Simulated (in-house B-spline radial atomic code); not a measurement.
**Po¹⁵⁺: binding energies from hole states**

How much more does a second hole in Po¹⁵⁺ cost because of the first?

Method: Dirac-Hartree-Fock, average of configuration, Fermi nucleus, basis-set limit. Code: in-house B-spline radial atomic code version 1.

### Step 1. The atom as given

```
element       : polonium (Z = 84)
charge        : +15
electrons     : 69
configuration : [Xe] 4f14 5d1
Hamiltonian   : Dirac-Coulomb
nucleus       : Fermi, rms radius 5.563 fm
```

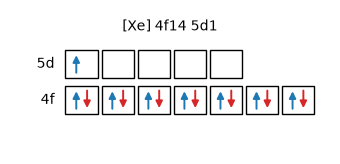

Occupation of the outer shells (arrows by Hund's rule).

The boxes draw the filling by Hund's rule, which heavy ions in jj coupling don't follow; these runs average over all states of the configuration.

Input settings:

```ini
Z = 84
electrons = 69.0
configuration = [Xe] 4f14 5d1
hamiltonian = dirac
method = hf
spin_polarised = False
nucleus = fermi
rms_radius = 5.5628
mass_number = 209
atomic_mass = 208.982430361
speed_of_light = 137.035999084
```

The reference is known from an earlier run: -22160.081308 hartree in all. Up to eight levels, counted from the top:

```
orbital  occupation  energy (eV)  <r> (bohr)
  4d5/2           6      -786.13      0.4159
  4f5/2           6      -495.67      0.4174
  4f7/2           8      -489.42      0.4228
  5s1/2           2      -468.98      0.7796
  5p1/2           2      -413.17      0.8117
  5p3/2           4      -380.14      0.8729
  5d3/2         0.4      -304.13      0.9599
  5d5/2         0.6      -298.94      0.9791
```

Single holes known from earlier runs (ΔSCF): 1s 93951.6 eV, 2s 17324.5 eV, 3p3/2 3620.64 eV, 3d3/2 3115.50 eV, 4p3/2 1029.56 eV, 5p1/2 412.30 eV.

### Step 2. The 3p3/2 and 3d3/2 holes

In configurations, a minus sign after the shell means j = l − 1/2 and a plus sign j = l + 1/2; the count of electrons follows.

Settings: those of step 1 with these lines changed.

```diff
@@ -1,4 +1,4 @@
 Z = 84
-electrons = 69.0
-configuration = [Xe] 4f14 5d1
+electrons = 67.0
+configuration = 1s2 2s2 2p6 3s2 3p-2 3p+3 3d-3 3d+6 4s2 4p6 4d10 4f14 5s2 5p6 5d1
 hamiltonian = dirac
```

Main fields of the result record, rounded:

```text
{
  "status": "converged",
  "iterations": 10,
  "energy [hartree]": {"total": -21909.0875321, "kinetic": 25745.2023344, "nuclear": -54633.7848715, "coulomb": 7347.51596732, "exact_exchange": -368.020962282},
  "breit [hartree]": {"gaunt": 29.57541, "retardation": -3.112298, "frequency_dependence": -0.6132384},
  "qed [hartree]": {"self_energy": 23.12207, "uehling": -5.072021, "wichmann_kroll": 0.2411478},
  "total_with_corrections [hartree]": -21864.9118291,
  "orbitals [hartree, bohr; first row names the columns]": [
    ["name", "occ", "eps", "<r>"],
    ["1s1/2", 2.0, -3466.1845, 0.015538],
    ["2s1/2", 2.0, -647.77958, 0.064571],
    ["2p1/2", 2.0, -622.52973, 0.0529],
    ["2p3/2", 4.0, -531.97372, 0.062075],
    ["3s1/2", 2.0, -172.3266, 0.16681],
    ["3p1/2", 2.0, -161.1501, 0.15753],
    ["3p3/2", 3.0, -140.63824, 0.17439],
    ["3d3/2", 3.0, -122.74851, 0.15141],
    ["3d5/2", 6.0, -118.24195, 0.15539],
    ["4s1/2", 2.0, -52.479746, 0.36344],
    ["4p1/2", 2.0, -47.465019, 0.36314],
    ["4p3/2", 4.0, -42.020932, 0.39417],
    ["4d3/2", 4.0, -33.843946, 0.39352],
    ["4d5/2", 6.0, -32.84685, 0.40385],
    ["4f5/2", 6.0, -22.120941, 0.39566],
    ["4f7/2", 8.0, -21.9014, 0.39989],
    ["5s1/2", 2.0, -19.825947, 0.75295],
    ["5p1/2", 2.0, -17.703372, 0.77945],
    ["5p3/2", 4.0, -16.354528, 0.83611],
    ["5d3/2", 0.4, -13.429277, 0.90458],
    ["5d5/2", 0.6, -13.215465, 0.92144]
  ],
  "sum_r [bohr^k]": {"-1": 650.4733, "1": 22.99673, "2": 12.92642},
  "energy_minus_base [hartree]": 250.993776,
  "energy_minus_base_with_corrections [hartree]": 250.492497
}
```

Run time: 1.2 s. Hardware: 1 thread, shared host.

energy_minus_base is the energy less that of the reference run.

### Step 3. The 2s and 3p3/2 holes

Input settings:

```ini
Z = 84
electrons = 67.0
configuration = 1s2 2s1 2p6 3s2 3p-2 3p+3 3d10 4s2 4p6 4d10 4f14 5s2 5p6 5d1
hamiltonian = dirac
method = hf
spin_polarised = False
nucleus = fermi
rms_radius = 5.5628
mass_number = 209
atomic_mass = 208.982430361
speed_of_light = 137.035999084
```

Results of the run:

```text
{
  "status": "converged",
  "iterations": 10,
  "energy [hartree]": {"total": -21385.9875897, "kinetic": 24968.5058366, "nuclear": -53262.7014154, "coulomb": 7261.38723891, "exact_exchange": -353.179249834},
  "breit [hartree]": {"gaunt": 28.18181, "retardation": -2.992842, "frequency_dependence": -0.6346282},
  "qed [hartree]": {"self_energy": 21.74801, "uehling": -4.772052, "wichmann_kroll": 0.2274},
  "total_with_corrections [hartree]": -21344.1969702,
  "orbitals [hartree, bohr; first row names the columns]": [
    ["name", "occ", "eps", "<r>"],
    ["1s1/2", 2.0, -3475.8512, 0.015537],
    ["2s1/2", 1.0, -653.31208, 0.064567],
    ["2p1/2", 2.0, -627.89321, 0.052705],
    ["2p3/2", 4.0, -536.25645, 0.06183],
    ["3s1/2", 2.0, -173.15131, 0.16613],
    ["3p1/2", 2.0, -162.6986, 0.15666],
    ["3p3/2", 3.0, -141.58405, 0.17354],
    ["3d3/2", 4.0, -123.90029, 0.14948],
    ["3d5/2", 6.0, -119.19026, 0.15439],
    ["4s1/2", 2.0, -52.596565, 0.36263],
    ["4p1/2", 2.0, -47.681119, 0.36178],
    ["4p3/2", 4.0, -42.173491, 0.39292],
    ["4d3/2", 4.0, -34.042795, 0.39224],
    ["4d5/2", 6.0, -32.966279, 0.40241],
    ["4f5/2", 6.0, -22.127229, 0.39454],
    ["4f7/2", 8.0, -21.833797, 0.40009],
    ["5s1/2", 2.0, -19.853148, 0.75183],
    ["5p1/2", 2.0, -17.75111, 0.77738],
    ["5p3/2", 4.0, -16.391062, 0.83421],
    ["5d3/2", 0.4, -13.470894, 0.90154],
    ["5d5/2", 0.6, -13.242095, 0.91929]
  ],
  "sum_r [bohr^k]": {"-1": 634.1464, "1": 23.01814, "2": 12.88546},
  "energy_minus_base [hartree]": 774.093718,
  "energy_minus_base_with_corrections [hartree]": 771.207356
}
```

It took 1.4 s on 1 thread, shared host.

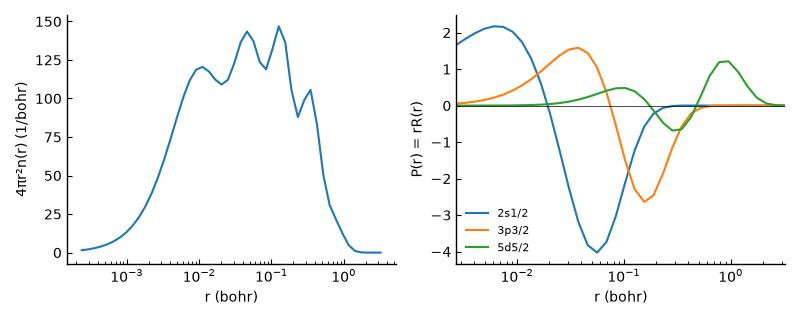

Radial density (left) and the radial functions of 2s1/2, 3p3/2, 5d5/2 (right).

On the record's full grid the radial density has clear maxima near r = 0.011, 0.046, 0.13, 0.35 bohr.

### Step 4. The 4p3/2 and 5p1/2 holes

Settings: those of step 3 with these lines changed.

```diff
@@ -2,3 +2,3 @@
 electrons = 67.0
-configuration = 1s2 2s1 2p6 3s2 3p-2 3p+3 3d10 4s2 4p6 4d10 4f14 5s2 5p6 5d1
+configuration = 1s2 2s2 2p6 3s2 3p6 3d10 4s2 4p-2 4p+3 4d10 4f14 5s2 5p-1 5p+4 5d1
 hamiltonian = dirac
```

Results of the run:

```text
{
  "status": "converged",
  "iterations": 10,
  "energy [hartree]": {"total": -22105.9030114, "kinetic": 25945.3174343, "nuclear": -55188.6138234, "coulomb": 7516.93053766, "exact_exchange": -379.537159996},
  "breit [hartree]": {"gaunt": 30.06976, "retardation": -3.179361, "frequency_dependence": -0.6316677},
  "qed [hartree]": {"self_energy": 23.12358, "uehling": -5.066583, "wichmann_kroll": 0.2409013},
  "total_with_corrections [hartree]": -22061.3119333,
  "orbitals [hartree, bohr; first row names the columns]": [
    ["name", "occ", "eps", "<r>"],
    ["1s1/2", 2.0, -3459.5643, 0.015538],
    ["2s1/2", 2.0, -641.91111, 0.064631],
    ["2p1/2", 2.0, -616.54386, 0.052972],
    ["2p3/2", 4.0, -526.08143, 0.062101],
    ["3s1/2", 2.0, -169.11937, 0.16775],
    ["3p1/2", 2.0, -157.71331, 0.15857],
    ["3p3/2", 4.0, -137.08876, 0.17519],
    ["3d3/2", 4.0, -118.71592, 0.15206],
    ["3d5/2", 6.0, -114.39306, 0.15705],
    ["4s1/2", 2.0, -51.0547, 0.36778],
    ["4p1/2", 2.0, -46.128313, 0.3688],
    ["4p3/2", 3.0, -40.955037, 0.40234],
    ["4d3/2", 4.0, -32.73147, 0.402],
    ["4d5/2", 6.0, -31.65888, 0.41258],
    ["4f5/2", 6.0, -21.093358, 0.4097],
    ["4f7/2", 8.0, -20.835159, 0.41519],
    ["5s1/2", 2.0, -19.407267, 0.76313],
    ["5p1/2", 1.0, -17.443319, 0.79],
    ["5p3/2", 4.0, -16.063743, 0.84679],
    ["5d3/2", 0.4, -13.121591, 0.92308],
    ["5d5/2", 0.6, -12.982924, 0.93789]
  ],
  "sum_r [bohr^k]": {"-1": 657.0783, "1": 22.59742, "2": 12.63396},
  "energy_minus_base [hartree]": 54.1782967,
  "energy_minus_base_with_corrections [hartree]": 54.0923931
}
```

Run time: 1.2 s. Hardware: 1 thread, shared host.

### Step 5. The 3p3/2 and 5p1/2 holes

Input settings:

```ini
Z = 84
electrons = 67.0
configuration = 1s2 2s2 2p6 3s2 3p-2 3p+3 3d10 4s2 4p6 4d10 4f14 5s2 5p-1 5p+4 5d1
hamiltonian = dirac
method = hf
spin_polarised = False
nucleus = fermi
rms_radius = 5.5628
mass_number = 209
atomic_mass = 208.982430361
speed_of_light = 137.035999084
```

Results of the run:

```text
{
  "status": "converged",
  "iterations": 10,
  "energy [hartree]": {"total": -22010.6315992, "kinetic": 25846.1408458, "nuclear": -54938.9629004, "coulomb": 7457.23292857, "exact_exchange": -375.042473183},
  "breit [hartree]": {"gaunt": 29.79693, "retardation": -3.136268, "frequency_dependence": -0.6117556},
  "qed [hartree]": {"self_energy": 23.10001, "uehling": -5.06849, "wichmann_kroll": 0.240975},
  "total_with_corrections [hartree]": -21966.2757595,
  "orbitals [hartree, bohr; first row names the columns]": [
    ["name", "occ", "eps", "<r>"],
    ["1s1/2", 2.0, -3462.4294, 0.015537],
    ["2s1/2", 2.0, -644.1422, 0.064603],
    ["2p1/2", 2.0, -618.95173, 0.052944],
    ["2p3/2", 4.0, -528.26505, 0.062112],
    ["3s1/2", 2.0, -170.07885, 0.16736],
    ["3p1/2", 2.0, -159.05599, 0.15811],
    ["3p3/2", 3.0, -138.40942, 0.17517],
    ["3d3/2", 4.0, -120.17756, 0.15144],
    ["3d5/2", 6.0, -115.65852, 0.15636],
    ["4s1/2", 2.0, -51.552512, 0.36619],
    ["4p1/2", 2.0, -46.516237, 0.36682],
    ["4p3/2", 4.0, -41.197716, 0.39785],
    ["4d3/2", 4.0, -33.036428, 0.39897],
    ["4d5/2", 6.0, -32.023824, 0.40943],
    ["4f5/2", 6.0, -21.362375, 0.40412],
    ["4f7/2", 8.0, -21.098681, 0.40997],
    ["5s1/2", 2.0, -19.467194, 0.76083],
    ["5p1/2", 1.0, -17.498259, 0.7875],
    ["5p3/2", 4.0, -16.118863, 0.84583],
    ["5d3/2", 0.4, -13.168345, 0.91959],
    ["5d5/2", 0.6, -13.031417, 0.93434]
  ],
  "sum_r [bohr^k]": {"-1": 654.1063, "1": 22.67032, "2": 12.62232},
  "energy_minus_base [hartree]": 149.449709,
  "energy_minus_base_with_corrections [hartree]": 149.128567
}
```

It took 1.2 s on 1 thread, shared host.

### Step 6. The 1s and 1s holes

Settings: those of step 5 with these lines changed.

```diff
@@ -2,3 +2,3 @@
 electrons = 67.0
-configuration = 1s2 2s2 2p6 3s2 3p-2 3p+3 3d10 4s2 4p6 4d10 4f14 5s2 5p-1 5p+4 5d1
+configuration = 2s2 2p6 3s2 3p6 3d10 4s2 4p6 4d10 4f14 5s2 5p6 5d1
 hamiltonian = dirac
```

Results of the run:

```text
{
  "status": "converged",
  "iterations": 10,
  "energy [hartree]": {"total": -15199.5367039, "kinetic": 17180.2865166, "nuclear": -39062.8711661, "coulomb": 7003.28147732, "exact_exchange": -320.233531676},
  "breit [hartree]": {"gaunt": 10.11231, "retardation": -0.9983767, "frequency_dependence": -0.0406519},
  "qed [hartree]": {"self_energy": 5.448122, "uehling": -0.9705884, "wichmann_kroll": 0.04614813},
  "total_with_corrections [hartree]": -15185.9120995,
  "orbitals [hartree, bohr; first row names the columns]": [
    ["name", "occ", "eps", "<r>"],
    ["2s1/2", 2.0, -668.24557, 0.063483],
    ["2p1/2", 2.0, -651.20549, 0.051492],
    ["2p3/2", 4.0, -552.95564, 0.060666],
    ["3s1/2", 2.0, -176.79296, 0.16411],
    ["3p1/2", 2.0, -166.94622, 0.15387],
    ["3p3/2", 4.0, -144.44581, 0.17038],
    ["3d3/2", 4.0, -125.81703, 0.14744],
    ["3d5/2", 6.0, -120.9921, 0.15253],
    ["4s1/2", 2.0, -53.279535, 0.35899],
    ["4p1/2", 2.0, -48.527679, 0.35685],
    ["4p3/2", 4.0, -42.773724, 0.38905],
    ["4d3/2", 4.0, -34.292817, 0.38912],
    ["4d5/2", 6.0, -33.170746, 0.39954],
    ["4f5/2", 6.0, -21.939133, 0.39552],
    ["4f7/2", 8.0, -21.66731, 0.40082],
    ["5s1/2", 2.0, -20.014131, 0.74592],
    ["5p1/2", 2.0, -17.943276, 0.76915],
    ["5p3/2", 4.0, -16.528039, 0.82723],
    ["5d3/2", 0.4, -13.518669, 0.89721],
    ["5d5/2", 0.6, -13.281665, 0.91549]
  ],
  "sum_r [bohr^k]": {"-1": 465.0479, "1": 23.0636, "2": 12.75897},
  "energy_minus_base [hartree]": 6960.5446,
  "energy_minus_base_with_corrections [hartree]": 6929.49223
}
```

It took 1.1 s on 1 thread, shared host.

### Step 7. Results

| two holes | ΔSCF (eV) | less the two single holes (eV) |
| --- | --- | --- |
| 3p3/2 and 3d3/2 | 6829.89 | 93.75 |
| 2s and 3p3/2 | 21064.2 | 119.04 |
| 4p3/2 and 5p1/2 | 1474.27 | 32.41 |
| 3p3/2 and 5p1/2 | 4066.73 | 33.80 |
| 1s and 1s | 189406.1 | 1502.96 |

**Reading.** Two holes cost more than the sum of each, because the second electron leaves a more charged ion. The excess runs from 32.4 eV (4p3/2 and 5p1/2) to 1503.0 eV (1s and 1s); it tends to be largest where both holes are compact. Two partly filled shells share a symmetry and can mix in the average, which may lower the energy, in these hole states: 3p3/2 and 3d3/2; 3d3/2. Values are for the free ion, measured from the vacuum level.
